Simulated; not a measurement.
# Ti: single points about a listed cell

A set of self-consistent runs on Ti under further strains and shifts, to map its energy surface near the listed cell.

Method: DFT PBE, scalar-relativistic, plane waves, PAW.

1 further run of the same task is left out (set aside as unsound or not needed).

### Step 1. The structure to begin with

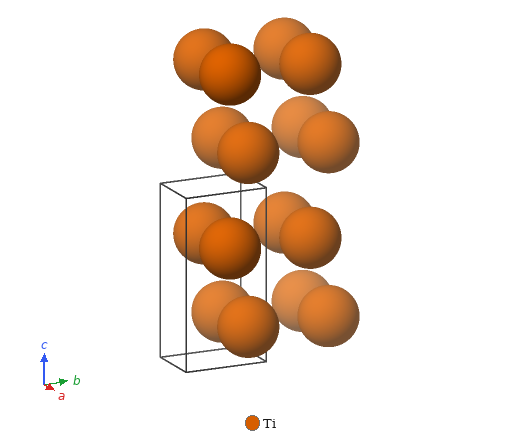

The starting structure, seen slightly off an axis (titanium orange). 2×2×2 cells are drawn.

Coordinates:

```xyz
2
Lattice="2.9500 0.0000 0.0000 -1.4750 2.5548 0.0000 0.0000 0.0000 4.6860" Properties=species:S:1:pos:R:3 pbc="T T T"
Ti    0.0000    1.7032    1.1715
Ti    1.4750    0.8516    3.5145
```

The structure comes from the Crystallography Open Database.

### Step 2. A change within the space group

Against the listed cell: strain xx, yy, zz, yz, xz, xy = +6.6, +6.6, -2.4, +0.0, +0.0, +0.0 %.

input.yaml

```yaml
crystal:
  lattice:
    - [3.1445797193, 0.0, 0.0]
    - [-1.5722898596, 2.7232859211, 0.0]
    - [0.0, 0.0, 4.57334856]
  atoms:
    - { symbol: Ti, position: [0.3333333333, 0.6666666667, 0.25] }
    - { symbol: Ti, position: [0.6666666667, 0.3333333333, 0.75] }
basis:
  ecutwfc: 420
kpoints:
  mp_grid: { grid: [18, 18, 10] }
hamiltonian:
  xc: pbe
scf:
  occupations: { method: gaussian, width: 0.1 }
output:
  forces: true
  stress: true
  eigenvalues: true
```

Run with:

```console
dft run input.yaml --threads 1 --pin off --max-ram 1331MiB --backend cpu --events-out ev --progress --plain --runs-dir out
```

The log of the run, shortened:

```text
Warning: RAYON_NUM_THREADS=1 ignored (pool sized by the plan → 1); use --threads N
[...]
Pseudopotentials: kind: paw
Pseudopotential: Ti, paw, valence charge 12, recommended cutoff 420 eV (normal), Ti.paw
Functional definition: PBE
[...]
Crystal: 2 atoms, lattice volume = 39.164 Å³
Basis set: ecut = 420 eV, 759 PW (Γ), exchange–correlation on 48×48×64 points (8 copies of the dense FFT grid, shifted against one another)
Bands: 16, of which v1, the nominal top of the filled ones, is band 12 counted from 1 (11 counted from 0)
Symmetry: 24 space group operations
Space group: P63/mmc (ITA 194), of the structure as read, at distance tolerance 3.4e-5 Å
k-points: 222 of 3240
[...]
SCF iter   1: F=—  HF=-4999.134434 eV  |F-HF|=—  |Δ(HF+E_count)|=         —  Δρ=6.43e-3  dr2=1.04e-2  ethr=1.77e-3  ⟨swp⟩=3.6  Hψ=13986  notcnv=0
[...]
SCF iter   6: F=-4999.131181 eV  HF=-4999.131181 eV  |F-HF|=2.06e-10  |Δ(HF+E_count)|=   1.62e-8  Δρ=2.16e-6  dr2=1.24e-9  ethr=3.37e-10  ⟨swp⟩=2.1  Hψ=11999  notcnv=0
[...]
SCF converged after 6 iterations
Free energy (F): -4999.131181 eV
[...]
E sigma→0 (E₀):  -4999.125007 eV
Entropy (-TS):   -0.012348 eV (-6.174 meV/atom)
Fermi energy:    11.606323 eV
[...]
--- Forces (eV/Å), atoms counted from 1 ---
  atom   1  Ti    -0.00000000     0.00000000    -0.00000000
  atom   2  Ti     0.00000000    -0.00000000     0.00000000
[...]
--- Stress (GPa, compression-positive) ---
      -12.628931       0.000000       0.000000
        0.000000     -12.628931      -0.000000
        0.000000      -0.000000      -5.818953
  P = ⅓ Tr σ = -10.3589 GPa (-103.589 kbar)
--- Band table (eV; the first three rows and the last of 222) ---
  k-point 0: bands = ["-45.4597", "-45.3460", "-21.9880", "-21.5405", "-21.5405", "-21.4331", "-21.4331", "-21.4254", "5.7009", "9.2498", "12.1966", "12.1966", "12.6527", "12.6527", "12.7403", "12.7403"]
[...]
```

Wall time 13 s (1 thread of an x86-64 CPU, shared host); peak memory 0.43 GiB.

### Step 3. A distortion of lower symmetry

What differs from the listed cell: strain xx, yy, zz, yz, xz, xy = -3.4, -3.4, -1.9, +0.0, +0.0, +0.0 %; atoms moved by 0.25 Å root mean square, at most 0.25 Å.

input.yaml

```yaml
crystal:
  lattice:
    - [2.8486064339, 0.0, 0.0]
    - [-1.424303217, 2.4669655372, 0.0]
    - [0.0, 0.0, 4.59523218]
  atoms:
    - { symbol: Ti, position: [0.3333333333, 0.6666666667, 0.1966495945] }
    - { symbol: Ti, position: [0.6666666667, 0.3333333333, 0.8033504055] }
basis:
  ecutwfc: 420
kpoints:
  mp_grid: { grid: [15, 15, 8] }
hamiltonian:
  xc: pbe
scf:
  occupations: { method: gaussian, width: 0.1 }
output:
  forces: true
  stress: true
  eigenvalues: true
```

Run with:

```console
dft run input.yaml --threads 1 --pin off --max-ram 1331MiB --backend cpu --events-out ev --progress --plain --runs-dir out
```

The log of the run, shortened:

```text
Warning: RAYON_NUM_THREADS=1 ignored (pool sized by the plan → 1); use --threads N
[...]
Pseudopotentials: kind: paw
Pseudopotential: Ti, paw, valence charge 12, recommended cutoff 420 eV (normal), Ti.paw
Functional definition: PBE
[...]
Crystal: 2 atoms, lattice volume = 32.293 Å³
Basis set: ecut = 420 eV, 615 PW (Γ), exchange–correlation on 40×40×64 points (8 copies of the dense FFT grid, shifted against one another)
Bands: 16, of which v1, the nominal top of the filled ones, is band 12 counted from 1 (11 counted from 0)
Symmetry: 12 space group operations
Space group: P-3m1 (ITA 164), of the structure as read, at distance tolerance 3.2e-5 Å
k-points: 192 of 1800
[...]
SCF iter   1: F=—  HF=-4998.385581 eV  |F-HF|=—  |Δ(HF+E_count)|=         —  Δρ=1.15e-2  dr2=3.68e-2  ethr=1.77e-3  ⟨swp⟩=3.7  Hψ=12889  notcnv=0
[...]
SCF iter   7: F=-4998.376107 eV  HF=-4998.376108 eV  |F-HF|=5.78e-10  |Δ(HF+E_count)|=   2.32e-8  Δρ=1.76e-6  dr2=7.34e-10  ethr=2.53e-10  ⟨swp⟩=1.7  Hψ=9635  notcnv=0
[...]
SCF converged after 7 iterations
Free energy (F): -4998.376107 eV
[...]
E sigma→0 (E₀):  -4998.371547 eV
Entropy (-TS):   -0.009121 eV (-4.561 meV/atom)
Fermi energy:    14.508277 eV
[...]
--- Forces (eV/Å), atoms counted from 1 ---
  atom   1  Ti    -0.00000000     0.00000000     4.34528614
  atom   2  Ti     0.00000000    -0.00000000    -4.34528614
[...]
--- Stress (GPa, compression-positive) ---
       20.284565       0.000000       0.000000
        0.000000      20.284565       0.000000
        0.000000       0.000000      27.038790
  P = ⅓ Tr σ = 22.5360 GPa (225.360 kbar)
--- Band table (eV; the first three rows and the last of 192) ---
  k-point 0: bands = ["-42.2207", "-41.7883", "-19.0165", "-18.0850", "-18.0850", "-17.7664", "-17.7664", "-17.7628", "8.4088", "11.3200", "14.5374", "14.8774", "14.8774", "15.0119", "15.0119", "17.0865"]
[...]
```

Run time: 11 s. Hardware: 1 thread of an x86-64 CPU, shared host; peak memory 0.39 GiB.

### Step 4. Summary of results

| step | case | energy (meV/atom) | pressure (GPa) | largest force (eV/Å) | gap on the mesh (eV) |
| --- | --- | --- | --- | --- | --- |
| 2 | a change within the space group | +0.0 | -10.4 | 0.00 | 0.00 |
| 3 | a distortion of lower symmetry | +376.7* | 22.5 | 4.35 | 0.00 |

Energies are counted from step 2, with the smearing taken to zero; a star marks another k mesh, which can shift energies by itself, so starred rows don't rank against the others. A gap of 0.00 means none on the mesh at this level.

Among the distorted cells of the listed formula and level the largest force, 4.35 eV/Å, comes in step 3, shared by 2 atoms. The distorted cells of the listed formula and level show no gap on the mesh.
